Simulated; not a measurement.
## A series of single points on SiC

System: SiC (2 atoms in the cell).
Method: DFT LDA, scalar-relativistic, plane waves, PAW, PAW set soft_1, no spin polarisation.

The 6 runs differ only in the geometry, by an even scaling of the cell at fixed fractional positions. The structure derives from an entry of the Crystallography Open Database.

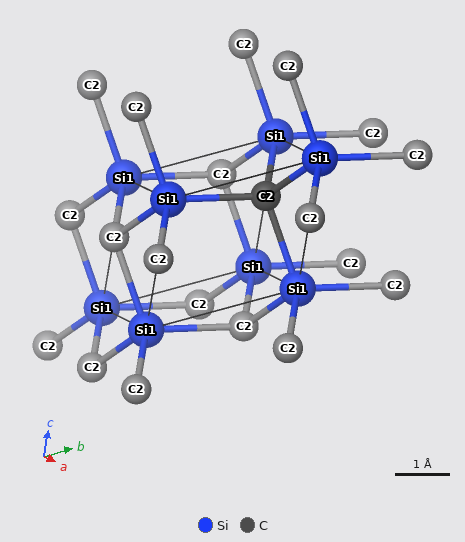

Figure 1. The structure of run 4 (ball-and-stick view of the cell of the calculation, seen slightly off an axis; neighbours outside the cell are drawn fainter; atoms are numbered from 1 in the order of the input).

### Input of run 4
```yaml
crystal:
  lattice:
    - [0.0, 2.164410537, 2.164410537]
    - [2.164410537, 0.0, 2.164410537]
    - [2.164410537, 2.164410537, 0.0]
  atoms:
    - { symbol: Si, position: [0.0011855404, -0.0011855404, 0.0011855404] }
    - { symbol: C, position: [0.7472278827, 0.7527721173, 0.7472278827] }
basis:
  ecutwfc: 520.0
kpoints:
  mp_grid: { grid: [12, 12, 12] }
hamiltonian:
  xc: lda
  pseudopotentials: { kind: paw, paw: { folder: soft_1 } }
scf:
  occupations: { method: gaussian, width: 0.05 }
output:
  forces: true
  stress: true
  eigenvalues: true
```

Command:
```bash
dft run input.yaml --threads 1 --pin off --max-ram 2048MiB --backend cpu --events-out ev --progress --plain --runs-dir out
```

Run 5 differs from it as follows:
```diff
-    - [0.0, 2.164410537, 2.164410537]
-    - [2.164410537, 0.0, 2.164410537]
-    - [2.164410537, 2.164410537, 0.0]
+    - [0.0, 2.1823751445, 2.1823751445]
+    - [2.1823751445, 0.0, 2.1823751445]
+    - [2.1823751445, 2.1823751445, 0.0]
```

### Results, with one run withheld

```csv
run,volume per atom (Å³),"free energy per atom, from the lowest run given (meV)",pressure (GPa),gap on the mesh (eV)
1,9.398,44.38,20.31,1.15
2,9.640,19.40,12.89,1.17
3,9.889,4.73,6.11,1.20
4,10.140,0.00,0.07,1.22
5,10.394,?,?,?
6,10.656,17.22,−10.32,1.26
```

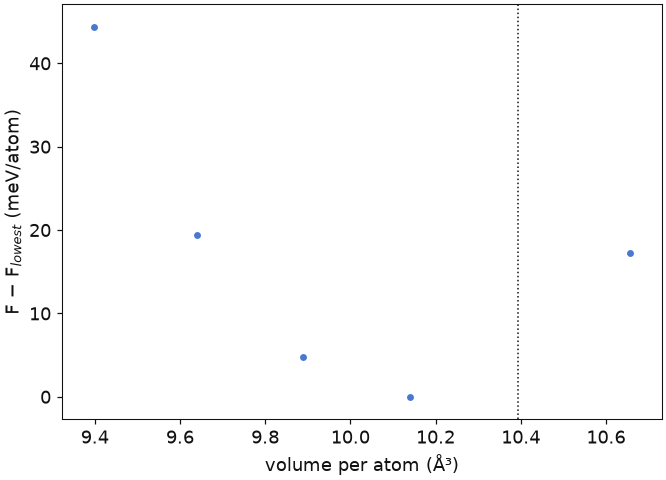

Figure 2. Free energy per atom of the runs given; the dotted line marks run 5.

Fit the runs given and predict run 5.

A cubic polynomial in V^(−2/3) (the Birch–Murnaghan form), fitted to the 5 runs given, misses them by under 0.01 meV per atom. With x = V^(−2/3) − 0.21647 Å⁻², it reads F = 3.3357 + 2189.3 x + 3.5872e+05 x² − 95948 x³ (meV per atom). At run 5 it gives 4.30 meV per atom, and the run itself gives 4.31. The slope of the fit gives a pressure −dF/dV of −5.37 GPa there, and the run prints −5.38 GPa. The fit has its minimum at 10.142 Å³ per atom, where V d²F/dV² gives 230 GPa. Cell shape and fractional positions are held, so this is the stiffness under even scaling; the relaxed bulk modulus wasn't computed. The gap on the mesh goes, without turning, from 1.15 eV in run 1 to 1.26 eV in run 6; run 5 has 1.24 eV. These are gaps of this functional on this mesh, which can miss the band edges; they aren't the measured gap.

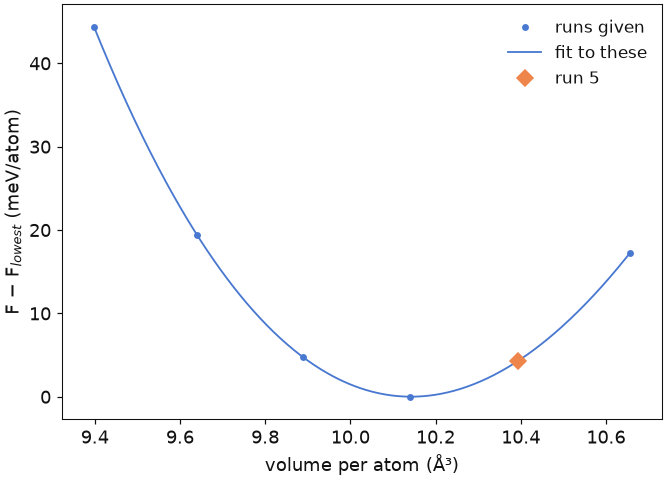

Figure 3. The fit and the withheld run.

### Output, shortened to warnings, some set-up lines, iterations and results (run 5)
```
Warning: [file] the record states the generating functional pbe (its physics header spells it `PBE`), which answers neither for hamiltonian.xc's functional nor for the lda family's — results may be inconsistent (PPs are generated against a specific XC)
Warning: [file] the record states the generating functional pbe (its physics header spells it `PBE`), which answers neither for hamiltonian.xc's functional nor for the lda family's — results may be inconsistent (PPs are generated against a specific XC)
Basis set: ecut = 520 eV, 537 PW (Γ)
Symmetry: 4 space group operations
k-points: 280 of 1728 (time reversal used)
Initial density: superposition of atomic densities (chi_scale 0.1, normalization cell, long waves kept (reshape's long-wave potential 0.00 eV rms))
[...]
SCF iter   1: F=—  HF=-853.720364 eV  |F-HF|=—  |Δ(HF+E_count)|=         —  Δρ=1.36e-1  dr2=4.73e0  ethr=3.10e-3  ⟨swp⟩=6.2  Hψ=19250  notcnv=0
SCF iter   2: F=—  HF=-852.308651 eV  |F-HF|=—  |Δ(HF+E_count)|=    1.41e0  Δρ=5.07e-2  dr2=3.59e-1  ethr=3.10e-3  ⟨swp⟩=3.0  Hψ=7781  notcnv=0
SCF iter   3: F=—  HF=-852.204874 eV  |F-HF|=—  |Δ(HF+E_count)|=   1.04e-1  Δρ=1.88e-2  dr2=3.88e-2  ethr=3.10e-3  ⟨swp⟩=2.3  Hψ=4667  notcnv=0
SCF iter   4: F=—  HF=-852.196226 eV  |F-HF|=—  |Δ(HF+E_count)|=   8.65e-3  Δρ=1.33e-3  dr2=1.91e-4  ethr=4.85e-4  ⟨swp⟩=2.0  Hψ=3357  notcnv=0
SCF iter   5: F=—  HF=-852.196304 eV  |F-HF|=—  |Δ(HF+E_count)|=   7.74e-5  Δρ=1.75e-4  dr2=2.07e-6  ethr=2.38e-6  ⟨swp⟩=2.3  Hψ=3349  notcnv=0
SCF iter   6: F=—  HF=-852.196305 eV  |F-HF|=—  |Δ(HF+E_count)|=   1.24e-6  Δρ=3.95e-5  dr2=1.47e-7  ethr=1.25e-9  ⟨swp⟩=6.7  Hψ=12609  notcnv=0
SCF iter   7: F=-852.196305 eV  HF=-852.196305 eV  |F-HF|=7.95e-10  |Δ(HF+E_count)|=   3.95e-8  Δρ=6.37e-6  dr2=3.35e-9  ethr=1.25e-9  ⟨swp⟩=4.0  Hψ=6671  notcnv=0
SCF 1 converged in 7 iterations: F = -852.196305 eV  dr2 = 3.35e-9
SCF converged after 7 iterations
Free energy (F): -852.196305 eV
Harris-Foulkes:  -852.196305 eV  (|F-HF|=7.95e-10)
Internal energy: -852.196305 eV  (E = F + TS)
E sigma→0 (E₀):  -852.196305 eV
Fermi energy:    9.887067 eV
--- Per-component energies (eV) ---
  E_band       = 26.658849
  E_kinetic    = 132.967994
  E_local      = -97.414424  (includes V_loc(G=0)·N_el)
  E_nonlocal   = 47.156342
  E_hartree    = 31.578089
  E_xc         = -104.750325
  E_vxc        = -108.541956  (∫ρ·V_xc dr)
  E_paw        = -577.544730  (= ΣΔE_a)
  E_vpaw       = -10.665157  (= ΣTr[D̂ρ^β])
  E_aug_tail   = 0.000010  (compensation charges beyond the density's cutoff)
  E_ewald      = -284.336424
  E_core_change = 0.147163  (= ΣΔE_core)
  E_smearing   = -0.000000  (= −TS)
  E_closure    = -0.000000  (closes the sum)
  Σ components = -852.196305   (vs F -852.196305, Δ=0.00e0)
--- Forces (eV/Å), atoms counted from 1 ---
  atom   1  Si    -0.00000000    -0.32136598    -0.00000000
  atom   2  C      0.00000000     0.32137266    -0.00000000
  max |Σ_I F_I| component: 6.68e-6 eV/Å
--- Stress (GPa, compression-positive) ---
       -5.358603       0.000000      -0.983310
        0.000000      -5.409941       0.000000
       -0.983310       0.000000      -5.358603
  P = ⅓ Tr σ = -5.3757 GPa (-53.757 kbar)
```

The program warns: the PAW datasets were made with another functional.

Time and hardware: 6 timed runs behind this (LDA single point; inputs of 2 atoms) needed 3.2 to 3.4 s of wall time each (median 3.3 s), on one thread of Intel Xeon 6975P-C (Granite Rapids). The hosts were shared, and the program was a development build.
